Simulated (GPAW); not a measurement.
# B K edge and coordination

What changes at the B K edge between sites of different coordination?

Each spectrum comes from a core-hole supercell calculation (GPAW, LDA, excited-electron core hole (neutral cell), supercells with 6.6 to 6.9 Å between holes, Gaussian full width 0.9 eV up to 4 eV, rising linearly to 3.5 eV at 25 eV). Logs are left out.

### Step 1. The absorbers

| crystal | absorber's surroundings | own zero (eV) | rising edge (eV) | first and strongest maxima up to 24 eV above its own zero, eV (height) |
| --- | --- | --- | --- | --- |
| LiB (P6_3/mmc) | 2 B at 1.55 Å (linear, site symmetry -6m2) | 184.2 | 184.5 | 0.9 eV (0.82), 4.5 eV (1.94), 7.7 eV (1.60), 11.6 eV (0.99) and 19.7 eV (1.12) |
| YB2 (P6/mmm) | 3 B at 1.91 Å (trigonal planar, site symmetry -6m2) | 184.4 | 186.4 | 3.0 eV (1.00), 6.7 eV (2.13), 8.8 eV (1.73) and 23.4 eV (0.75) |

The rising edge is the photon energy at which the scaled intensity first reaches 0.6 (total-energy differences, less 5.6 eV, the free-atom term for the hole's spin); it carries a common error. In the free atom LDA prices this hole about 2 eV below PBE, which is itself good to a few eV.

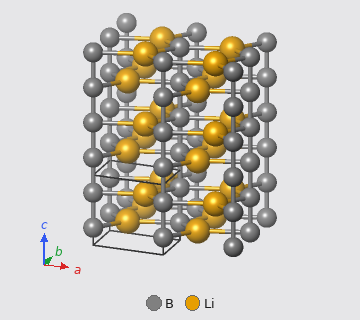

LiB (P6_3/mmc) (boron grey, lithium orange). 2×2×3 cells are drawn. Some periodic images of atoms are drawn too.

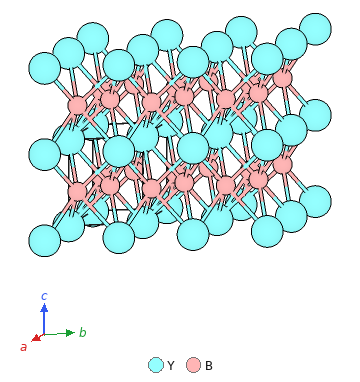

YB2 (P6/mmm) (yttrium teal, boron pink). 2×3×2 cells are drawn. Some periodic images of atoms are drawn too.

### Step 2. The spectra

Energy from 184.2 eV, the lowest zero; each curve has a mean of 1 over its first 20 eV:

```
E (eV)   LiB   YB2
  -2.0  0.00  0.00
  -0.5  0.07  0.02
   1.0  0.82  0.23
   2.5  0.90  0.87
   4.0  1.68  0.98
   5.5  1.53  1.58
   7.0  1.40  2.12
   8.5  1.31  1.70
  10.0  0.65  1.67
  11.5  0.99  1.27
  13.0  0.80  0.78
  14.5  0.52  0.76
  16.0  0.59  0.51
  17.5  0.91  0.40
  19.0  1.10  0.38
  20.5  1.10  0.45
  22.0  0.95  0.64
  23.5  0.85  0.75
  25.0  0.90  0.66
  26.5  0.84  0.50
  28.0  0.66  0.46
  29.5  0.52  0.50
```

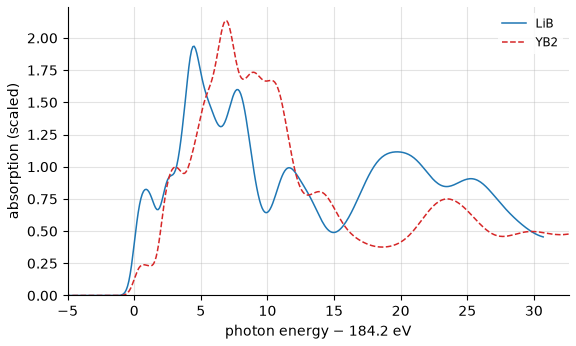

The B K edges.

### Step 3. Reading

After the best relative shift (up to 4 eV allowed) the shapes differ by 30 % r.m.s. (of the curve's own r.m.s. level). Between 0 and 20 eV on the axis shown, they part most near 10.0 eV, where YB2 (P6/mmm) is higher by 1.0. The rising edges span 1.8 eV, lowest for LiB (P6_3/mmc). The higher edge belongs to the site with more neighbours (3 against 2). A K edge sees empty p states on the absorber.

 Lifetime broadening is put in by hand, and intensities beyond about 20 eV depend on it. Meshes are coarse enough for small ripples in LiB (P6_3/mmc). The structures are entries of the Crystallography Open Database and the Materials Project (computed), used as given.

Wall times in the study that this comes from, which may hold more runs than are used here (GPAW, LDA), all on 4 MPI ranks of Arm Neoverse V2, shared host:

| run | formula | atoms | k-mesh | cutoff | spectrum's k-mesh | empty bands | core hole | wall time |
| --- | --- | --- | --- | --- | --- | --- | --- | --- |
| SCF | YB2 | 3 | 9×9×7 | 430 eV | – | – | – | 4 s |
| SCF | YB2 | 24 | 5×5×3 | 430 eV | – | – | – | 2.2 min |
| core-level spectrum | YB2 | 24 | 5×5×3 | 430 eV | 6×6×4 | 216 | XCH | 22 min |
| SCF | LiB | 4 | 7×7×8 | 500 eV | – | – | – | 8.2 s |
| SCF | LiB | 24 | 3×3×3 | 500 eV | – | – | – | 22 s |
| core-level spectrum | LiB | 24 | 3×3×3 | 500 eV | 4×4×4 | 156 | XCH | 5.3 min |

[Logs are printed without paths, hosts, clocks, repeated set-up lines and the standing remarks that a program may print on its own settings, such as how far it seeks lower states.]

[Hosts, paths, dates, database ids (printed as entryN), source tags and the programs' standing remarks are cut or masked in the printed files.]
